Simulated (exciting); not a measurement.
# The N K absorption edge of ZrNBr from the Bethe–Salpeter equation

ZrNBr, trigonal, space group R3̄m (No. 166), a = 3.654 Å and c = 30.452 Å. The absorbing N atom has four Zr at 2.15 Å as nearest neighbours. The all-electron program exciting solved the Bethe–Salpeter equation for the N K edge on LDA bands, with 50 empty bands on 3 × 3 × 3 k-points and a Lorentzian half width of 0.45 eV. One curve leaves out the interaction between the excited electron and the core hole.

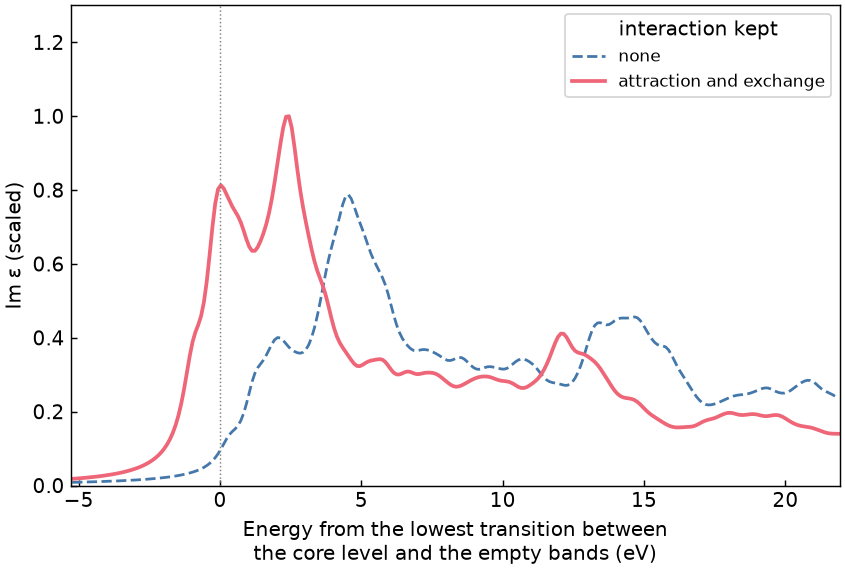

In the range drawn the curve without any interaction is highest at 4.5 eV, the one with the full interaction at 2.4 eV. Of the absorption drawn, the part below 3 eV rises from 12 to 38 %: the attraction between the electron and the hole moves weight down. The first bright line lies 1.0 eV below the plot's zero: there the electron is bound to the core hole, though the broadening merges the line with its neighbours. On 27 k-points such energies aren't converged. With 27 k-points the small features at higher energy aren't all real. The computed onset is no measured edge energy, so only energy differences are shown. The run says nothing on whether this crystal structure is the stable one.

Measured cost of this study's runs, whether or not they are used above (exciting, LDA, LAPW, ZrBrN, 6 atoms, k-mesh 3×3×3), on shared hosts:

| run | empty bands | hardware | runs | wall time |
| --- | --- | --- | --- | --- |
| SCF | – | 4 MPI ranks of Intel Xeon at 2.70GHz | 2 | 2 to 2.3 min each |
| core-level BSE | 50 | 4 MPI ranks of Intel Xeon at 2.70GHz | 1 | 65 min |
| independent-particle core spectrum, from stored matrix elements | 50 | 4 threads of Intel Xeon at 2.70GHz | 1 | 3 s |

Each time is that of one step. Some steps read the files of earlier runs, which need not all be listed here.
